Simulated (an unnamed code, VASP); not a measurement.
# Cross-check of Pb2SO between VASP and the unnamed code, part 2 of 2

Aim: how closely do two programs agree when they are given the same cell, functional and k mesh? The cell is invented: As first built, before any earlier steps moved the atoms (in the runner's words): it takes the PbS structure with some of its atoms replaced by other elements, volume scaled by an estimate. It may not be a known or stable phase. The cell is taken from a series of VASP runs on this material, whose earlier steps may have relaxed, scaled or displaced it; both programs get it as it stands. Valence electrons are named where the data sets of a main pair hold unlike numbers.

VASP 6.6.1 and the unnamed code.

So far. Step 2 (VASP: band structure, RPBE): The run ends at a pressure of -0.02 GPa, with forces up to 0.0022 eV/Å.

### Step 4. Side by side

Known differences besides the potentials themselves: the cutoff is 420 eV in the unnamed code and 520 eV in VASP; the unnamed code makes its cores anew for this functional, VASP keeps those of its PBE data sets; VASP leaves aspherical gradient terms in its spheres out (LASPH is not set), the unnamed code keeps them. Total energies have different zeros and are not compared.

Compared:

| quantity | unnamed code | VASP | difference |
| --- | --- | --- | --- |
| pressure (GPa) | 0.06 | -0.02 | +0.08 |
| pressure without the unnamed code's Pulay correction (GPa) | -0.07 | -0.02 | -0.05 |

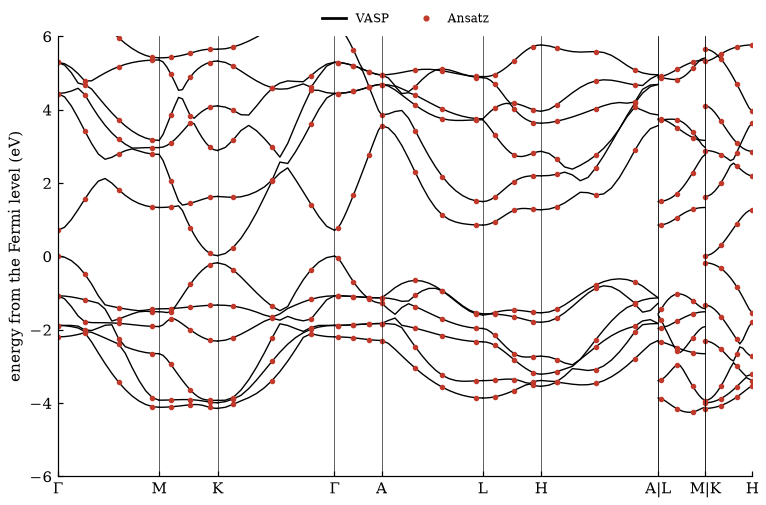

Bands from VASP (lines) and levels from the unnamed code (dots). Dots without a line are higher empty bands that the VASP plot leaves out.

At this near-relaxed geometry the largest component of a force difference is 6 meV/Å. Levels from 3 eV below to 2 eV above the Fermi level differ by 3 meV r.m.s. and 6 meV at most; each VASP level is matched to the nearest of the unnamed code, which flatters the figure a little. The unnamed code's pressure holds a Pulay correction of 0.13 GPa; VASP's holds none.

### Step 5. VASP: band structure, r2SCAN

Levels along a path test the potential and the projectors away from the mesh points.

Contents of INCAR:

```
SYSTEM = Pb2SO
PREC = Accurate
ENCUT = 520
EDIFF = 1E-06
NELM = 100
ISMEAR = 0
SIGMA = 0.05
LREAL = .FALSE.
ALGO = Normal
METAGGA = R2SCAN
LASPH = .TRUE.
NBANDS = 34
LORBIT = 11
LWAVE = .FALSE.
LCHARG = .FALSE.
KPAR = 2
```

Contents of POSCAR:

```
Pb2SO
1.0
    3.8618406376      0.0000000009      0.0000000000
   -1.9309208178      3.3444527311      0.0000000000
    0.0000000000      0.0000000000      7.1930232245
Pb S O
2 1 1
Direct
    0.0000000000      0.0000000000      0.2752431486
    0.0000000000      0.0000000000      0.7247568514
    0.6666666700      0.3333333300      0.0000000000
    0.6666666700      0.3333333300      0.5000000000
```

Contents of KPOINTS:

```
Automatic mesh
0
Gamma
6 6 3
0 0 0
```

Contents of KPOINTS_OPT:

```
Line mode
16
Line-mode
Reciprocal
  0.00000000   0.00000000   0.00000000 GAMMA
  0.50000000   0.00000000   0.00000000 M

  0.50000000   0.00000000   0.00000000 M
  0.33333333   0.33333333   0.00000000 K

  0.33333333   0.33333333   0.00000000 K
  0.00000000   0.00000000   0.00000000 GAMMA

  0.00000000   0.00000000   0.00000000 GAMMA
  0.00000000   0.00000000   0.50000000 A

  0.00000000   0.00000000   0.50000000 A
  0.50000000   0.00000000   0.50000000 L

  0.50000000   0.00000000   0.50000000 L
  0.33333333   0.33333333   0.50000000 H

  0.33333333   0.33333333   0.50000000 H
  0.00000000   0.00000000   0.50000000 A

  0.50000000   0.00000000   0.50000000 L
  0.50000000   0.00000000   0.00000000 M

  0.33333333   0.33333333   0.00000000 K
  0.33333333   0.33333333   0.50000000 H
```

The projector-augmented-wave data sets are Pb_d, S and O (PBE family, release 64).

The run is started by

```sh
$ mpirun -np 2 vasp_std
```

Numbers of over 12 decimals in the logs are rounded to 6 here.

Output:

```text
[banner, memory and clock lines left out]
running    2 mpi-ranks, on    1 nodes
[...]
[... a notice as in an earlier step ...]

 LDA part: xc-table for (None), standard interpolation
 POSCAR, INCAR and KPOINTS ok, starting setup
[...]
entering main loop
       N       E                     dE             d eps       ncg     rms          rms(c)
DAV:   1     0.345132091678E+03    0.34513E+03   -0.19020E+04   952   0.135E+03
DAV:   2    -0.842415507294E+02   -0.42937E+03   -0.40567E+03   952   0.382E+02
DAV:   3    -0.139644396486E+03   -0.55403E+02   -0.53501E+02  1192   0.153E+02
DAV:   4    -0.142494457036E+03   -0.28501E+01   -0.28406E+01  1184   0.352E+01
[...]
DAV:  14    -0.129076896159E+03    0.25949E-05   -0.40289E-05  1286   0.434E-02    0.608E-03
DAV:  15    -0.129076895057E+03    0.11018E-05   -0.47141E-06   892   0.119E-02    0.171E-03
DAV:  16    -0.129076895017E+03    0.39339E-07   -0.36112E-07   528   0.398E-03
   1 F= -.12907690E+03 E0= -.12907676E+03  d E =-.277572E-03
 Start KPOINTS_OPT (optional k-point list driver)
k-point batch [1-14\144]
       N       E                     dE             ncg
DAV:   1     0.322462822492E+04   -0.43943E+04      952
DAV:   2    -0.274780358448E+04   -0.59724E+04      968
DAV:   3    -0.350558263326E+04   -0.75778E+03     1154
DAV:   4    -0.354502908135E+04   -0.39446E+02     1152
DAV:   5    -0.354654028924E+04   -0.15112E+01     1262
DAV:   6    -0.354661408009E+04   -0.73791E-01     1334
DAV:   7    -0.354661587240E+04   -0.17923E-02     1320
DAV:   8    -0.354661588834E+04   -0.15936E-04     1280
DAV:   9    -0.354661588854E+04   -0.19940E-06      826
[...]
k-point batch [141-144\144]
       N       E                     dE             ncg
DAV:   1     0.148296966326E+05   -0.48262E+04      272
DAV:   2     0.131133511048E+05   -0.17163E+04      272
DAV:   3     0.129026683498E+05   -0.21068E+03      312
DAV:   4     0.128925661885E+05   -0.10102E+02      344
DAV:   5     0.128921394284E+05   -0.42676E+00      416
DAV:   6     0.128921317573E+05   -0.76711E-02      334
DAV:   7     0.128921312185E+05   -0.53886E-03      432
DAV:   8     0.128921312155E+05   -0.29323E-05      322
DAV:   9     0.128921312155E+05   -0.67910E-07      240
```

Parts of OUTCAR (step 5):

```text
  Total       -2.0701009     -2.0701017     -2.3863209      0.0000003      0.0000000      0.0000000
  in kB      -35.7002473    -35.7002609    -41.1536690      0.0000053      0.0000000      0.0000000
  external PRESSURE =     -37.5180591 kB  Pullay stress =       0.0000000 kB

 POSITION                                       TOTAL-FORCE (eV/Angst)
 -----------------------------------------------------------------------------------
      0.00000      0.00000      1.97983        -0.000000      0.000000      0.126061
      0.00000      0.00000      5.21319        -0.000000      0.000000     -0.126061
      1.93092      1.11482      0.00000        -0.000000      0.000000      0.000000
      1.93092      1.11482      3.59651         0.000000     -0.000000      0.000000
 -----------------------------------------------------------------------------------
    total drift:                               -0.000025      0.000030      0.000000

  FREE ENERGIE OF THE ION-ELECTRON SYSTEM (eV)
  ---------------------------------------------------
  free  energy   TOTEN  =      -129.0768950175 eV

  energy  without entropy=     -129.0766174452  energy(sigma->0) =     -129.07675623

[... 2 parts as in an earlier step ...]

[... 1 further part left out ...]
[key lines of the parts left out:]
E-fermi :   5.4118
```

At this level the cell is under a tension of 3.8 GPa, so at these settings it is away from equilibrium.

### Step 6. The unnamed code: band structure, r2SCAN

The same cell, functional, mesh and smearing now go to the unnamed code, which takes its cutoff from its data sets.

The cell is taken from a series of VASP runs on this material, whose earlier steps may have relaxed, scaled or displaced it; both programs get it as it stands.

Contents of input.yaml:

```yaml
crystal:
  lattice:
    - [3.8618406376, 9.0e-10, 0.0]
    - [-1.9309208178, 3.3444527311, 0.0]
    - [0.0, 0.0, 7.1930232245]
  atoms:
    - { symbol: Pb, position: [0.0, 0.0, 0.2752431486] }
    - { symbol: Pb, position: [0.0, 0.0, 0.7247568514] }
    - { symbol: S, position: [0.66666667, 0.33333333, 0.0] }
    - { symbol: O, position: [0.66666667, 0.33333333, 0.5] }
hamiltonian:
  xc: r2scan
  pseudopotentials: { kind: paw }
kpoints:
  mp_grid: { grid: [6, 6, 3] }
  band_path:
    path:
      - [0.0, 0.0, 0.0]
      - [0.13333, 0.0, 0.0]
      - [0.3, 0.0, 0.0]
      - [0.46667, 0.0, 0.0]
      - [0.46667, 0.06667, 0.0]
      - [0.41111, 0.17778, 0.0]
      - [0.35556, 0.28889, 0.0]
      - [0.33333, 0.33333, 0.0]
      - [0.28889, 0.28889, 0.0]
      - [0.17778, 0.17778, 0.0]
      - [0.06667, 0.06667, 0.0]
      - [0.0, 0.0, 0.03333]
      - [0.0, 0.0, 0.2]
      - [0.0, 0.0, 0.36667]
      - [0.0, 0.0, 0.5]
      - [0.16667, 0.0, 0.5]
      - [0.3, 0.0, 0.5]
      - [0.46667, 0.0, 0.5]
      - [0.46667, 0.06667, 0.5]
      - [0.41111, 0.17778, 0.5]
      - [0.35556, 0.28889, 0.5]
      - [0.28889, 0.28889, 0.5]
      - [0.17778, 0.17778, 0.5]
      - [0.06667, 0.06667, 0.5]
      - [0.5, 0.0, 0.46667]
      - [0.5, 0.0, 0.3]
      - [0.5, 0.0, 0.13333]
      - [0.33333, 0.33333, 0.0]
      - [0.33333, 0.33333, 0.16667]
      - [0.33333, 0.33333, 0.33333]
      - [0.33333, 0.33333, 0.5]
    npoints: 1
scf:
  occupations: { method: gaussian, width: 0.05 }
  n_extra_bands: 8
output:
  forces: true
  stress: true
  eigenvalues: true
```

The run is started by

```sh
$ dft run input.yaml --threads 2 --pin off --max-ram 4608MiB --backend cpu --events-out ev --progress --plain --runs-dir out
```

Output:

```text
[...]
Crystal: 4 atoms, lattice volume = 92.903 Å³
Basis set: ecut = 500 eV, 2313 PW (Γ), exchange–correlation on 120×120×216 points (64 copies of the dense FFT grid, shifted against one another)
Bands: 28, of which v1, the nominal top of the filled ones, is band 20 counted from 1 (19 counted from 0)
Symmetry: 12 space group operations
[...]
k-point 0: bands = [... 16 lower, 6.3055, 7.1396, 7.1396, 8.3089, 9.2782, 12.9948, 12.9948, 13.8546, ... 4 higher]
  k-point 1: bands = [... 16 lower, 6.3430, 7.0979, 7.0979, 7.1880, 11.1186, 13.1459, 13.1459, 13.5022, ... 4 higher]
  k-point 2: bands = [... 16 lower, 6.1501, 6.4068, 6.9797, 7.5265, 10.3883, 11.5807, 12.6211, 13.1121, ... 4 higher]
  k-point 13: bands = [... 16 lower, 5.1723, 5.5605, 5.9352, 7.4453, 9.2774, 10.9183, 11.3997, 11.6513, ... 4 higher]
[key lines of the parts left out:]
SCF converged after 8 iterations
Free energy (F): -25316.001566 eV
Fermi energy:    8.351216 eV
P = ⅓ Tr σ = -3.7830 GPa (-37.830 kbar)
```

Run time: 16 s. Hardware: 2 threads of Arm Neoverse N1, shared host; peak memory 0.51 GiB.

### Step 7. Comparison

What differs besides the data sets and the points named for the pairs above, as far as they apply: VASP keeps PBE cores, the unnamed code makes them for the functional; the cutoff is 500 eV in the unnamed code and 520 eV in VASP. Total energies have different zeros and are not compared.

Both answers:

| quantity | unnamed code | VASP | difference |
| --- | --- | --- | --- |
| pressure (GPa) | -3.78 | -3.75 | -0.03 |
| gap over the path points (eV) | 0.098 | 0.098 | 0.000 |

Forces (eV/Å; atoms numbered as in POSCAR):

| atom | unnamed code x, y, z | VASP x, y, z |
| --- | --- | --- |
| Pb1 | 0.000, 0.000, 0.135 | 0.000, 0.000, 0.126 |
| Pb2 | 0.000, 0.000, -0.135 | 0.000, 0.000, -0.126 |
| S3 | 0.000, 0.000, 0.000 | 0.000, 0.000, 0.000 |
| O4 | 0.000, 0.000, 0.000 | 0.000, 0.000, 0.000 |

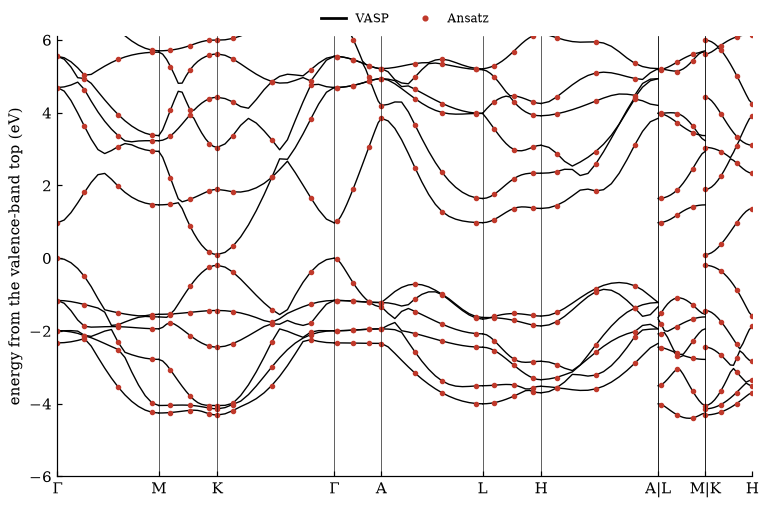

Bands from VASP (lines) and levels from the unnamed code (dots). Dots without a line are higher empty bands that the VASP plot leaves out.

Levels at points of the path, from each program's valence-band top (eV; 4 filled, then empty):

| k (reciprocal lattice) | unnamed code | VASP |
| --- | --- | --- |
| 0.000 0.000 0.000 | -2.00 -1.17 -1.17 0.00 0.97 4.69 4.69 | -2.00 -1.16 -1.16 0.00 0.97 4.69 4.69 |
| 0.133 0.000 0.000 | -2.13 -1.88 -1.28 -0.50 1.80 3.62 4.63 | -2.12 -1.87 -1.27 -0.51 1.81 3.62 4.63 |
| 0.300 0.000 0.000 | -2.32 -1.89 -1.84 -1.51 1.97 3.06 3.37 | -2.32 -1.89 -1.83 -1.50 1.98 3.07 3.37 |
| 0.467 0.000 0.000 | -2.78 -1.94 -1.62 -1.56 1.47 2.94 3.22 | -2.78 -1.94 -1.61 -1.55 1.48 2.94 3.23 |
| 0.467 0.067 0.000 | -3.08 -1.78 -1.57 -1.54 1.48 2.20 3.35 | -3.07 -1.77 -1.57 -1.54 1.49 2.20 3.36 |
| 0.411 0.178 0.000 | -3.79 -2.13 -1.50 -0.78 0.89 1.61 3.93 | -3.79 -2.12 -1.49 -0.78 0.89 1.62 3.94 |
| 0.356 0.289 0.000 | -4.05 -2.42 -1.45 -0.25 0.16 1.85 3.15 | -4.05 -2.42 -1.45 -0.25 0.16 1.85 3.15 |
| 0.333 0.333 0.000 | -4.06 -2.45 -1.45 -0.20 0.10 1.89 3.04 | -4.05 -2.45 -1.44 -0.20 0.10 1.89 3.04 |
| 0.289 0.289 0.000 | -4.00 -2.36 -1.48 -0.38 0.33 1.82 3.37 | -3.99 -2.35 -1.47 -0.38 0.33 1.82 3.37 |
| 0.178 0.178 0.000 | -2.30 -1.81 -1.77 -1.42 2.22 2.22 3.25 | -2.30 -1.81 -1.76 -1.41 2.22 2.22 3.25 |

The forces differ by 3.7 meV/Å r.m.s., which is 7.3 % of the r.m.s. force of 0.051 eV/Å (both taken over all components). Among the levels compared at these points, filled levels agree within 8 meV and empty ones within 7 meV. The unnamed code's pressure holds a Pulay correction of 0.02 GPa; VASP's holds none.

### Step 8. What came out

```yaml
r_m_s_difference_of_levels_near_the_fermi_level_band_structure_rpbe: 3.4 meV
largest_difference_of_a_filled_level_at_the_path_points_band_structure_r2scan: 7.8 meV
```

The largest difference of a filled level at the path points is 7.8 meV (band structure, r2SCAN), within the 80 meV picked in this series as the mark of a large difference. How closely two codes agree says nothing of how well the functional describes the real material.

[Lines on the potential files, build, host, timing and source positions are cut from VASP's logs without a mark.]

[Logs are printed without paths, hosts, clocks, repeated set-up lines and the standing remarks that a program may print on its own settings, such as how far it seeks lower states.]

[Hosts, paths, dates, database ids (printed as entryN), source tags and the programs' standing remarks are cut or masked in the printed files.]
